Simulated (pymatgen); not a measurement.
# X-ray and neutron powder patterns of K₃Cu₂O₄

K₃Cu₂O₄, orthorhombic, space group Cmcm (No. 63); a = 6.097 Å, b = 8.952 Å and c = 10.860 Å (computed by DFT). The two patterns below are simulations from the same structure, for Cu Kα₁ radiation (1.5406 Å) and neutrons of 2.0775 Å (without magnetic scattering). The axis d doesn’t depend on the wavelength, so lines of the same planes stand at the same place.

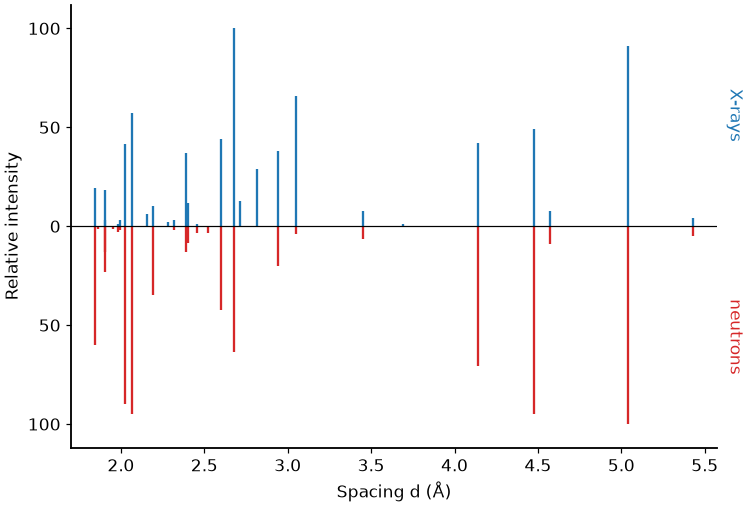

In the range that both cover, (130) (d = 2.680 Å) is the strongest line with X-rays and (110) (d = 5.039 Å) with neutrons. (204) goes from 42 % with X-rays to 90 % with neutrons. (200) goes from 66 % with X-rays to 4 % with neutrons. X-rays scatter from electrons, so Cu with 29 of them outweighs O with 8, and the atoms' scattering falls off towards small d. Neutrons scatter from nuclei, without such a fall-off, and with scattering lengths that have nothing to do with the number of electrons: 7.7 fm for Cu, 3.7 fm for K and 5.8 fm for O. The X-ray pattern was computed with B factors of 1.2 to 1.6 Å², the neutron pattern with B factors of 1.3 to 1.7 Å². Both patterns are scaled to their strongest line in the range shown; lines under about 1 % are missing. The run says nothing on whether this crystal structure is the stable one.

Measured cost of the runs behind these results (pymatgen, K3Cu2O4), all on 1 thread of Arm Neoverse N1, shared host:

| run | wall time |
| --- | --- |
| X-ray powder pattern | 4.8 s |
| neutron powder pattern | 2.8 s |
